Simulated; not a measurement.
## CrGe$_{24}$Si$_{23}$: geometry relaxation (part 1 of 4)

- system: CrGe$_{24}$Si$_{23}$ (defect cell, 48 atoms in the cell)
- method: DFT PBE, scalar-relativistic, plane waves, PAW, spin-polarised

The structure derives from a Materials Project entry. It belongs to a series of runs on one base structure; here: Cr on a Si site (b), charge +0, atoms relaxed at the host's cell, started again with a moment of 4 μB.

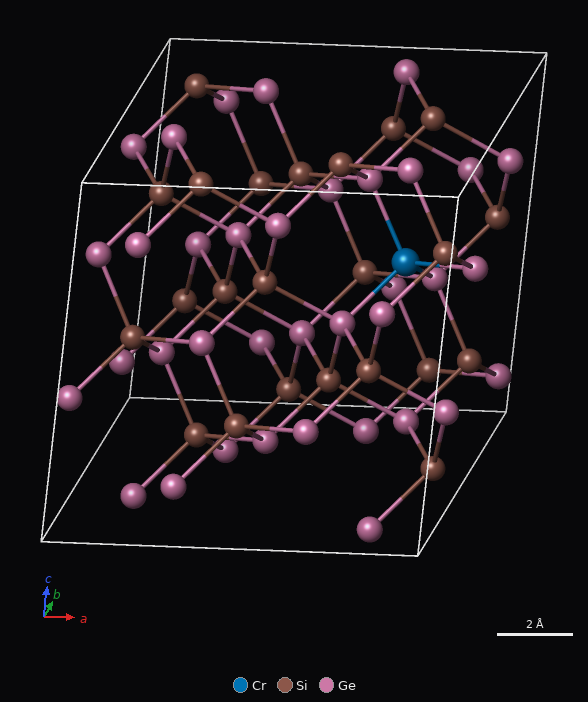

*The starting structure (ball-and-stick view of the cell of the calculation, seen at an oblique angle). An atom can appear more than once, as a periodic image.*

Near neighbours in the periodic cell (some may lie outside the picture): Cr has 4 Ge at 2.44 to 2.45 Å; Si has 4 Ge at 2.42 to 2.44 Å; Ge has 1 Cr at 2.44 to 2.45 Å and 3 Si at 2.42 to 2.43 Å; Ge has 4 Si at 2.42 to 2.44 Å.

Key numbers:

| quantity | value |
| --- | --- |
| outcome | converged |
| electrons treated | 442 |
| free energy | −121076.9989 eV |
| Fermi energy | 7.232 eV |
| gap on the k-point mesh | 0.47 eV |
| net moment of the cell | 2.00 μB |
| integrated absolute moment | 3.67 μB |
| final volume | 1051.81 Å³ |
| largest force (length of the vector) at the end | 0.011 eV/Å |
| hardware | 4 threads of Intel Xeon @ 2.50GHz (Skylake/Cascade Lake), 32 GiB of memory available, shared host |
| wall time | 2 min (CPU time 7.2 min) |
| peak memory | 5.2 GiB |

Input:
```yaml
crystal:
  lattice:
    - [3.942969031, -6.8294226944, 6.5099938009]
    - [3.942969031, 6.8294226944, 6.5099938009]
    - [-7.885938062, 0.0, 6.5099938009]
  atoms:
    - { symbol: Cr, position: [0.7926687352, 0.4593354019, 0.6260020685], spin: 4.0 }
    - { symbol: Si, position: [0.1241862016, 0.7908528682, 0.9575195349] }
    - { symbol: Si, position: [0.4576281542, 0.6253758422, 0.7919743017] }
    - { symbol: Si, position: [0.9587091756, 0.625307635, 0.2909614875] }
    - { symbol: Si, position: [0.2910745606, 0.4582570791, 0.1250082573] }
    - { symbol: Si, position: [0.6245334007, 0.7918306627, 0.4575538618] }
    - { symbol: Si, position: [0.9586409684, 0.1242948209, 0.7920425089] }
    - { symbol: Si, position: [0.291674924, 0.9577412273, 0.6249237457] }
    - { symbol: Si, position: [0.6242205285, 0.2912000674, 0.9584973294] }
    - { symbol: Si, position: [0.7915904124, 0.9583415906, 0.1244078939] }
    - { symbol: Si, position: [0.125163996, 0.2908871951, 0.457866734] }
    - { symbol: Si, position: [0.4578064059, 0.1244730726, 0.2911397393] }
    - { symbol: Si, position: [0.4581230237, 0.2911591905, 0.6242960252] }
    - { symbol: Si, position: [0.7905501327, 0.624812235, 0.9594565925] }
    - { symbol: Si, position: [0.1261232592, 0.4572167993, 0.7914789016] }
    - { symbol: Si, position: [0.6244925238, 0.4576293585, 0.291456357] }
    - { symbol: Si, position: [0.9581712093, 0.2915409103, 0.1250489336] }
    - { symbol: Si, position: [0.2917156003, 0.624837876, 0.458207577] }
    - { symbol: Si, position: [0.6248742436, 0.958382267, 0.7915045426] }
    - { symbol: Si, position: [0.9581455683, 0.7927899258, 0.623883466] }
    - { symbol: Si, position: [0.2915469719, 0.1246943187, 0.9580192897] }
    - { symbol: Si, position: [0.4580276521, 0.7913526231, 0.1248803053] }
    - { symbol: Si, position: [0.7909626918, 0.1247896904, 0.4578258571] }
    - { symbol: Si, position: [0.1246859564, 0.9582136386, 0.2913609854] }
    - { symbol: Ge, position: [0.6673177946, 0.3339844613, 0.500651128] }
    - { symbol: Ge, position: [-0.0004899408, 0.6661767259, 0.8328433925] }
    - { symbol: Ge, position: [0.334135063, 0.5002243383, 0.6668149487] }
    - { symbol: Ge, position: [0.8335576717, 0.5001482821, 0.1674683963] }
    - { symbol: Ge, position: [0.1667568136, 0.3331794371, 0.0005845581] }
    - { symbol: Ge, position: [0.5002397702, 0.6666215096, 0.3332849961] }
    - { symbol: Ge, position: [0.8334816154, 0.0008017297, 0.666891005] }
    - { symbol: Ge, position: [0.1672512248, 0.8334234802, 0.4998461038] }
    - { symbol: Ge, position: [0.4999516628, 0.1669064369, 0.8332881763] }
    - { symbol: Ge, position: [0.6665127705, 0.8339178914, 9.01469e-05] }
    - { symbol: Ge, position: [-4.51571e-05, 0.1666183295, 0.3335731035] }
    - { symbol: Ge, position: [0.3333021205, -3.12128e-05, 0.1666354538] }
    - { symbol: Ge, position: [0.3336535283, 0.1659342633, 0.4999446493] }
    - { symbol: Ge, position: [0.6653201907, 0.5007169066, 0.8360342133] }
    - { symbol: Ge, position: [0.0027008799, 0.3319868574, 0.6673835733] }
    - { symbol: Ge, position: [0.4992675966, 0.3332779826, 0.1669868616] }
    - { symbol: Ge, position: [0.833318404, 0.1670899791, 0.0002262277] }
    - { symbol: Ge, position: [0.1668928944, 0.4999850707, 0.3337566457] }
    - { symbol: Ge, position: [0.5004233124, 0.833559561, 0.6666517374] }
    - { symbol: Ge, position: [0.8340502399, 0.6693675466, 0.4986535241] }
    - { symbol: Ge, position: [0.167384928, -0.0007481416, 0.833829146] }
    - { symbol: Ge, position: [0.3325851918, 0.6671624794, 0.0007182614] }
    - { symbol: Ge, position: [0.6666113159, 0.000320195, 0.3326009299] }
    - { symbol: Ge, position: [0.0004958127, 0.8340515947, 0.1659185251] }
  host:
    lattice:
      - [3.942969031, 0.0, 0.0]
      - [-1.9714845155, 3.4147113472, 0.0]
      - [0.0, 0.0, 6.5099938009]
    atoms:
      - { symbol: Si, position: [0.6666666667, 0.3333333333, 0.8746386437] }
      - { symbol: Si, position: [0.3333333333, 0.6666666667, 0.3746386437] }
      - { symbol: Ge, position: [0.6666666667, 0.3333333333, 0.5003603563] }
      - { symbol: Ge, position: [0.3333333333, 0.6666666667, 0.0003603563] }
basis:
  ecutwfc: 420
  xc_grid: 2
kpoints:
  mp_grid: { grid: [2, 2, 2], shift: [0.5, 0.5, 0.5] }
hamiltonian:
  xc: pbe
scf:
  occupations: { method: gaussian, width: 0.02 }
output:
  forces: true
  stress: false
  eigenvalues: true
  populations: true
  charged_corrections:
    defect_position: [0.79154621, 0.45821288, 0.62487955]
    epsilon: [[14.1614, 0.0, 0.0], [0.0, 14.1614, 0.0], [0.0, 0.0, 15.2747]]
  write_density: true
  write_potential: true
  elf: true
  volumetric_format: npy
magnetization:
  spin_polarized: true
relax:
  adjacent_minimum: "off"
  f_tol: 0.025
  max_steps: 45
```

Run as:
```bash
dft run input.yaml --threads 4 --pin off --max-ram 10240MiB --backend cpu --events-out ev --progress --plain --runs-dir out
```

What the program printed:
```
Engine: dft, x86_64-unknown-linux-gnu
Pseudopotentials: kind: paw
Pseudopotential: Cr, paw, valence charge 14, recommended cutoff 420 eV (normal), Cr.paw
Pseudopotential: Si, paw, valence charge 4, recommended cutoff 420 eV (normal), Si.paw
Pseudopotential: Ge, paw, valence charge 14, recommended cutoff 420 eV (normal), Ge.paw
Functional definition: PBE
  parameter kappa = 0.804
  parameter beta = 0.06672455060314922
  exchange = pbe_x(kappa = kappa, mu = beta*pi^2/3)
  correlation = pbe_c(beta = beta)
Crystal: 48 atoms, lattice volume = 1051.815 Å³
Basis set: ecut = 420 eV, 20565 PW (Γ), exchange–correlation on 144×144×144 points (8 copies of the dense FFT grid, shifted against one another)
Bands: 271, of which v1, the nominal top of the filled ones, is band 221 counted from 1 (220 counted from 0)
Symmetry: 3 space group operations
Space group: R3 (ITA 146), of the structure as read, at distance tolerance 1.0e-4 Å
Magnetic group: BNS 146.10 (UNI 1240), of the structure as read, at distance tolerance 1.0e-4 Å
k-points: 2 of 8 (time reversal used)
Non-local potential: Cr, projectors of the file, l = 0: 3, l = 1: 2, l = 2: 3, l = 3: 1
Non-local potential: Si, projectors of the file, l = 0: 2, l = 1: 2, l = 2: 2
Non-local potential: Ge, projectors of the file, l = 0: 2, l = 1: 2, l = 2: 3, l = 3: 1
PAW form: soft (Blöchl's): semilocal exchange-correlation on the pseudo side does not see the compensation charge
PAW one-centre angular grid: Cr, 590 points (default); XC on 64 Gauss nodes
PAW one-centre angular grid: Si, 110 points (default); XC on 64 Gauss nodes
PAW one-centre angular grid: Ge, 590 points (default); XC on 64 Gauss nodes
Initial density: superposition of atomic densities (chi_scale 0.1, normalization cell)
Starting moments: Σ|m| = 4 μB on 1 of 48 sites
Initial wavefunctions: pseudopotential atomic-orbital guess
Functional: x = pbe(κ = 0.804, μ = 0.2195149727645171), c = pbe(β = 0.06672455060314922)
SCF iter   1: F=—  HF=-121078.982099 eV  |F-HF|=—  |Δ(HF+E_count)|=         —  Δρ=2.44e-2 (↑2.44e-2 ↓1.99e-2)  dr2=1.79e1  dr2_m=4.75e-1  M=2.000 μB ∫|m|=4.223 μB  β_m=0.30  ethr=3.10e-3  ⟨swp⟩=6.0  Hψ=4039  notcnv=0  defer=12
Mixer restart at iter 1: flushing history
preconditioner: auto → Resta (q_TF=auto, 2.361 Å⁻¹)  ε∞=5.1  [insulator: Δε(μ)=0.378 eV  Ē_g=7.863 eV  σ=0.020 eV  W_gap=1.00  n_scr=232 (ndim 8)  ℏωp=15.9 eV  f_vac=0.000  D(μ)=0.00/eV (n_scr^D=0)  ε∞_Penn≈5.1]
spin=Collinear: Resta preconditioning applied to the charge; magnetization (m = ρ↑ − ρ↓) channel mixes plain (no charge-response kernel on spin).
SCF iter   2: F=—  HF=-121078.102895 eV  |F-HF|=—  |Δ(HF+E_count)|=   8.79e-1  Δρ=1.51e-2 (↑1.49e-2 ↓1.51e-2)  dr2=8.29e0  dr2_m=9.60e-2  M=2.000 μB ∫|m|=4.329 μB  β_m=0.52  ethr=3.10e-3  ⟨swp⟩=3.0  Hψ=2168  notcnv=0  defer=167
SCF iter   3: F=—  HF=-121077.180688 eV  |F-HF|=—  |Δ(HF+E_count)|=   9.22e-1  Δρ=9.56e-3 (↑9.56e-3 ↓6.06e-3)  dr2=2.40e0  dr2_m=1.12e-1  M=2.000 μB ∫|m|=4.047 μB  β_m=0.54  ethr=1.88e-3  ⟨swp⟩=3.0  Hψ=2076  notcnv=0  defer=179
SCF iter   4: F=—  HF=-121076.915481 eV  |F-HF|=—  |Δ(HF+E_count)|=   2.65e-1  Δρ=1.87e-3 (↑1.22e-3 ↓1.87e-3)  dr2=1.06e-1  dr2_m=7.06e-3  M=2.000 μB ∫|m|=3.976 μB  β_m=0.75  ethr=5.43e-4  ⟨swp⟩=3.2  Hψ=2009  notcnv=0  defer=179
SCF iter   5: F=—  HF=-121076.986890 eV  |F-HF|=—  |Δ(HF+E_count)|=         —  Δρ=2.00e-3 (↑2.00e-3 ↓7.80e-4)  dr2=3.49e-2  dr2_m=1.51e-2  M=2.000 μB ∫|m|=3.735 μB  β_m=0.75  ethr=2.41e-5  ⟨swp⟩=3.5  Hψ=2179  notcnv=0  defer=174
SCF iter   6: F=—  HF=-121076.995605 eV  |F-HF|=—  |Δ(HF+E_count)|=   8.72e-3  Δρ=9.80e-4 (↑9.80e-4 ↓1.87e-4)  dr2=1.55e-2  dr2_m=1.97e-3  M=2.000 μB ∫|m|=3.688 μB  β_m=0.87  ethr=7.89e-6  ⟨swp⟩=2.5  Hψ=1993  notcnv=0  defer=174
SCF iter   7: F=—  HF=-121076.998400 eV  |F-HF|=—  |Δ(HF+E_count)|=   2.80e-3  Δρ=1.56e-4 (↑1.26e-4 ↓1.56e-4)  dr2=5.95e-4  dr2_m=1.23e-4  M=2.000 μB ∫|m|=3.678 μB  β_m=0.80  ethr=3.51e-6  ⟨swp⟩=2.5  Hψ=2017  notcnv=0  defer=174
SCF iter   8: F=—  HF=-121076.998787 eV  |F-HF|=—  |Δ(HF+E_count)|=   3.87e-4  Δρ=6.23e-5 (↑3.02e-5 ↓6.23e-5)  dr2=1.21e-4  dr2_m=4.67e-6  M=2.000 μB ∫|m|=3.668 μB  β_m=0.90  ethr=1.35e-7  ⟨swp⟩=2.0  Hψ=1960  notcnv=0  defer=174
SCF iter   9: F=—  HF=-121076.998883 eV  |F-HF|=—  |Δ(HF+E_count)|=   9.55e-5  Δρ=1.00e-5 (↑1.00e-5 ↓8.87e-6)  dr2=3.66e-6  dr2_m=8.41e-8  M=2.000 μB ∫|m|=3.662 μB  β_m=0.88  ethr=2.73e-8  ⟨swp⟩=2.0  Hψ=1964  notcnv=0  defer=174
SCF iter  10: F=-121076.998884 eV  HF=-121076.998886 eV  |F-HF|=2.28e-6  |Δ(HF+E_count)|=   2.97e-6  Δρ=7.80e-6 (↑7.80e-6 ↓5.95e-6)  dr2=3.34e-6  dr2_m=1.29e-8  M=2.000 μB ∫|m|=3.661 μB  ethr=8.28e-10  ⟨swp⟩=13.8  Hψ=9635  notcnv=0
SCF 1 converged in 10 iterations: F = -121076.998884 eV  dr2 = 3.34e-6
  greatest PAW one-centre occupation: 1.000 electrons in one spin orbital (limit 2), on the Cr atom at site 0 (counted from 0), in its partial waves of l = 0
relax step   1: F+E_penalty+E_count = -121076.99888358 eV  Δ(F+E_penalty+E_count) = +0.000e0 eV  max|allowed force component| = 1.112e-2 eV/Å  Δτ_max = 0.0000 Å  (10 SCF iters, dr2 threshold 1.56e-5 eV, accepted)
Initial density: handed on by an earlier stage of this run
Starting moments: Σ|m| = 4 μB on 1 of 48 sites; this step starts from the density that it was given
Initial wavefunctions: those handed on with the density
iter 1 solved again at ethr=1.24e-10 eV; its pass at ethr=3.10e-3 eV (dr2=5.49e-7 eV) is discarded
SCF iter   1: F=—  HF=-121076.998886 eV  |F-HF|=—  |Δ(HF+E_count)|=         —  Δρ=3.37e-6 (↑3.21e-6 ↓3.37e-6)  dr2=5.49e-7  dr2_m=2.07e-9  M=2.000 μB ∫|m|=3.661 μB  β_m=0.65  ethr=1.24e-10  ⟨swp⟩=1.0  Hψ=2528  notcnv=0
preconditioner: auto → Resta (q_TF=auto, 2.361 Å⁻¹)  ε∞=5.3  [insulator: Δε(μ)=0.473 eV  Ē_g=7.732 eV  σ=0.020 eV  W_gap=1.00  n_scr=232 (ndim 8)  ℏωp=15.9 eV  f_vac=0.018  D(μ)=0.00/eV (n_scr^D=0)  ε∞_Penn≈5.3]
spin=Collinear: Resta preconditioning applied to the charge; magnetization (m = ρ↑ − ρ↓) channel mixes plain (no charge-response kernel on spin).
SCF iter   2: F=—  HF=-121076.998886 eV  |F-HF|=—  |Δ(HF+E_count)|=   4.62e-7  Δρ=2.03e-6 (↑2.03e-6 ↓1.99e-6)  dr2=1.73e-7  dr2_m=4.60e-9  M=2.000 μB ∫|m|=3.662 μB  β_m=0.50  ethr=1.24e-10  ⟨swp⟩=2.0  Hψ=1964  notcnv=0
SCF iter   3: F=—  HF=-121076.998886 eV  |F-HF|=—  |Δ(HF+E_count)|=   1.36e-7  Δρ=1.30e-6 (↑1.23e-6 ↓1.30e-6)  dr2=9.03e-8  dr2_m=8.17e-10  M=2.000 μB ∫|m|=3.661 μB  β_m=0.72  ethr=3.92e-11  ⟨swp⟩=2.0  Hψ=1784  notcnv=0
SCF iter   4: F=-121076.998886 eV  HF=-121076.998886 eV  |F-HF|=5.86e-9  |Δ(HF+E_count)|=   1.66e-7  Δρ=5.28e-7 (↑5.28e-7 ↓2.80e-7)  dr2=7.74e-9  dr2_m=1.84e-10  M=2.000 μB ∫|m|=3.661 μB  ethr=2.04e-11  ⟨swp⟩=6.2  Hψ=6153  notcnv=0
SCF 2 converged in 4 iterations: F = -121076.998886 eV  dr2 = 7.74e-9
relax step   2: F+E_penalty+E_count = -121076.99888639 eV  Δ(F+E_penalty+E_count) = -2.809e-6 eV  max|allowed force component| = 1.109e-2 eV/Å  Δτ_max = 0.0000 Å  (4 SCF iters, accepted)
```

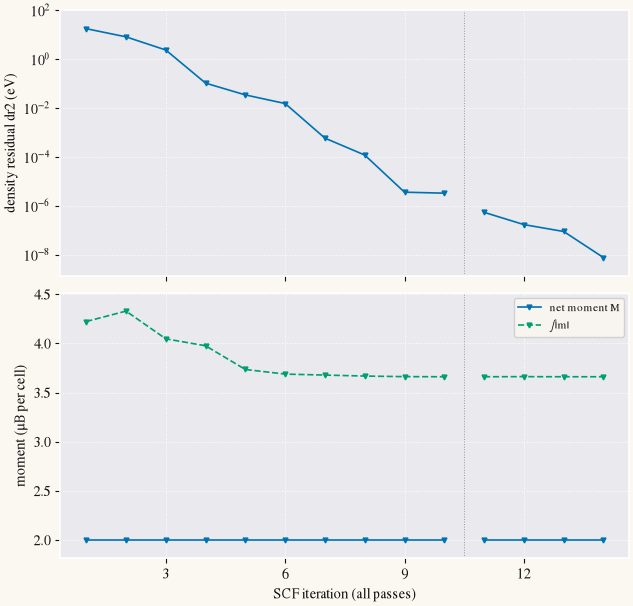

*Convergence of the self-consistent field: density residual dr2 and magnetic moment against the SCF iteration. The dotted lines part the SCF passes of the relaxation: geometry steps, rejected trials and re-solves on a re-selected basis.*

The passes take 10 and 4 iterations. The net moment stays at 2.0 μB per cell.

```
SCF converged after 4 iterations
Magnetization: 2.0000 μB (222.0000 up, 220.0000 down)
Absolute magnetization: 3.6656 μB (∫|ρ↑−ρ↓|, with the PAW one-centre terms)
Spin contamination: 0.4582 ħ² per cell (⟨S²⟩ above its minimum at these occupations)
Per-site moments (μB) at R_I (Å): [(2.4312799519188926, 1.0071478900776711), (-0.009812287536950712, 0.9966055566405948), (-0.0033554125962654436, 0.996576915836469), (-0.0033554125962654367, 0.9965769158364687), (-0.0052041746859493865, 0.9969845719652981), (-0.0030137819224146704, 0.9965716684163671), (-0.003355412596265558, 0.9965769158364698), (-0.005204174685949513, 0.9969845719652976), (-0.00301378192241475, 0.9965716684163669), (-0.005204174685949347, 0.996984571965298), (-0.003013781922414773, 0.9965716684163675), (-0.010199343940405213, 0.9972562428277092), (-0.0032396875646955167, 0.9984297497672558), (-0.003658489584189842, 0.9967356431768606), (-0.003658489584189952, 0.9967356431768614), (-0.0032396875646957556, 0.9984297497672561), (-0.0013769751146209485, 0.9971756461291539), (-0.0013769751146205582, 0.997175646129155), (-0.0013769751146207076, 0.9971756461291537), (-0.003658489584189871, 0.9967356431768604), (-0.0012424857692824938, 0.9975175039856673), (-0.0012424857692823477, 0.9975175039856679), (-0.0032396875646957713, 0.9984297497672561), (-0.0012424857692824886, 0.9975175039856676), (-0.056089004799372795, 0.9990190223237219), (-0.0061905936188611545, 1.00202854765256), (-0.0031240618623067187, 0.9967356431768614), (-0.0031240618623065066, 0.9967356431768606), (-0.003603380191580403, 0.9971756461291539), (-0.001909927626706558, 0.9975175039856679), (-0.0031240618623061002, 0.9967356431768604), (-0.0036033801915806318, 0.997175646129155), (-0.0019099276267065537, 0.9975175039856673), (-0.0036033801915807675, 0.9971756461291537), (-0.0019099276267067146, 0.9975175039856676), (-0.0015068049583081445, 0.9978446386890324), (-0.010985548561760638, 0.9969845719652976), (-0.0562501835203026, 0.9965716684163669), (-0.05625018352030286, 0.9965716684163675), (-0.010985548561760062, 0.9969845719652981), (-0.002455758784196436, 0.9973460524095146), (-0.0024557587841959184, 0.9973460524095151), (-0.002455758784196235, 0.9973460524095142), (-0.056250183520302914, 0.9965716684163671), (-0.006672244567605165, 0.9966055566405948), (-0.006672244567605422, 0.9966055566405967), (-0.010985548561759784, 0.996984571965298), (-0.0066722445676051425, 0.9966055566405954)]
Free energy (F): -121076.998886 eV
Harris-Foulkes:  -121076.998886 eV  (|F-HF|=5.86e-9)
Internal energy: -121076.998886 eV  (E = F + TS)
E sigma→0 (E₀):  -121076.998886 eV
Fermi energy:    7.231780 eV
--- Per-component energies (eV) ---
  E_band       = -4038.086557
  E_kinetic    = 3926.930676
  E_local      = -66526.981769  (includes V_loc(G=0)·N_el)
  E_nonlocal   = 10729.165646
  E_hartree    = 29226.072347
  E_xc         = -3212.486304
  E_vxc        = -2790.687068  (∫ρ·V_xc dr)
  E_paw        = -61476.111446  (= ΣΔE_a)
  E_vpaw       = -7828.661686  (= ΣTr[D̂ρ^β])
  E_aug_tail   = 0.008363  (compensation charges beyond the density's cutoff)
  E_ewald      = -33743.596399
  E_smearing   = -0.000000  (= −TS)
  E_closure    = -0.000000  (closes the sum)
  Σ components = -121076.998886   (vs F -121076.998886, Δ=0.00e0)
```
